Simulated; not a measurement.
# Direct or indirect: CaS (Fm-3m)

```
Ca S
1.0
     0.00000    2.84300    2.84300
     2.84300    0.00000    2.84300
     2.84300    2.84300    0.00000
Ca S
1 1
Direct
  0.00000 0.00000 0.00000
  0.50000 0.50000 0.50000
```

Method: PBE, independent particles, without spin-orbit coupling, line width 0.1 eV (Gaussian). The band structure gives a fundamental gap of 2.35 eV. The spectrum of vertical transitions near the edge:

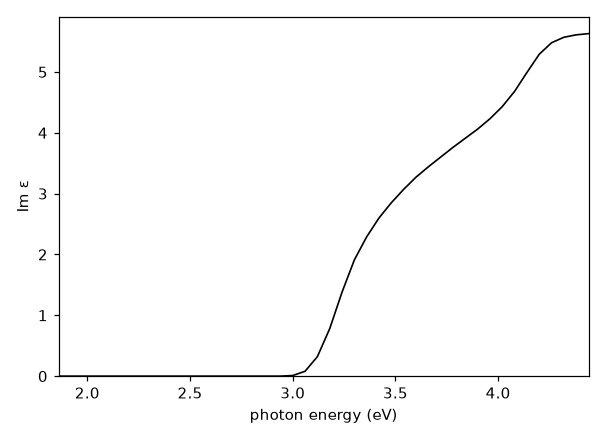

Problem. Is the gap direct or indirect, and about where do vertical transitions set in?

Solution. Indirect, by the band path, whose least direct gap is 3.16 eV. The curves fit this: they stay near zero above 2.35 eV and rise only from about 3.2 eV, though a forbidden direct transition would look alike. Lines are broadened by 0.1 eV, which spreads the edge, and phonons, which would give weak absorption from the fundamental gap up, are left out.

What the underlying runs cost (PBE, CaS, 2 atoms, k-mesh 7×7×7, cutoff 420 eV), all on 4 threads of Arm Neoverse V2, shared host:

| run | dense mesh | wall time |
| --- | --- | --- |
| SCF and bands | – | 0.55 s |
| SCF and optical response | 8×8×8 | 3.3 s |

[Logs are printed without paths, hosts, clocks, repeated set-up lines and the standing remarks that a program may print on its own settings, such as how far it seeks lower states.]
